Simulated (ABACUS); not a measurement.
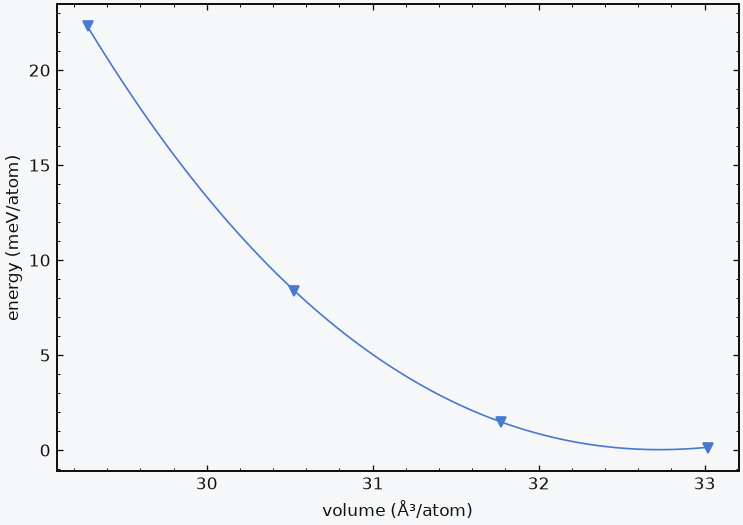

Plotted: energy against volume for KCl, space group Fm-3m (No. 225).

Structure:
```cif
data_structure
_symmetry_space_group_name_H-M 'P 1'
_symmetry_Int_Tables_number 1
_cell_length_a 4.4498
_cell_length_b 4.4498
_cell_length_c 4.4498
_cell_angle_alpha 60.000
_cell_angle_beta 60.000
_cell_angle_gamma 60.000
_cell_volume 62.30
loop_
_atom_site_label
_atom_site_type_symbol
_atom_site_fract_x
_atom_site_fract_y
_atom_site_fract_z
_atom_site_occupancy
K1 K 0.00000 0.00000 0.00000 1
Cl1 Cl 0.50000 0.50000 0.50000 1
```

How it was computed, with ABACUS 3.10.1: DFT in plane waves or numerical atomic orbitals with pseudopotentials, no spin polarisation; energies at scaled volumes of the given cell, shape and fractions fixed, counted from the fit's minimum, third-order Birch-Murnaghan fit. Level: B86bPBE.

```json
{"setting": "k mesh", "value": "6×6×6"}
{"setting": "occupations", "value": "Fermi–Dirac"}
{"setting": "smearing width", "value": "0.05 eV"}
{"setting": "potentials", "value": "SG15 ONCV 1.2 PBE"}
{"setting": "wave cutoff", "value": "1007 eV"}
{"setting": "density cutoff", "value": "4027 eV"}
{"setting": "program settings", "value": "basis pw"}
```

From this curve and the settings, what does the calculation give for the pressure at the same points?

The pressure falls from 2.31 GPa at volume 29.28 Å³/atom to −0.14 GPa at 33.02 Å³/atom, and changes sign near 32.7 Å³/atom.

| volume (Å³/atom) | pressure (GPa) |
| --- | --- |
| 29.28 | 2.31 |
| 30.53 | 1.30 |
| 31.77 | 0.50 |
| 33.02 | −0.14 |

Timing: 5 timed runs behind this (B86bPBE equation of state; inputs of 2 atoms) needed 3.7 to 16 s of wall time each (median 4.2 s), on 4 MPI ranks of Intel Xeon Platinum 8559C (Emerald Rapids). Launch command: `OMP_NUM_THREADS=1 mpirun -np 4 abacus > log`. The hosts were shared with other jobs.
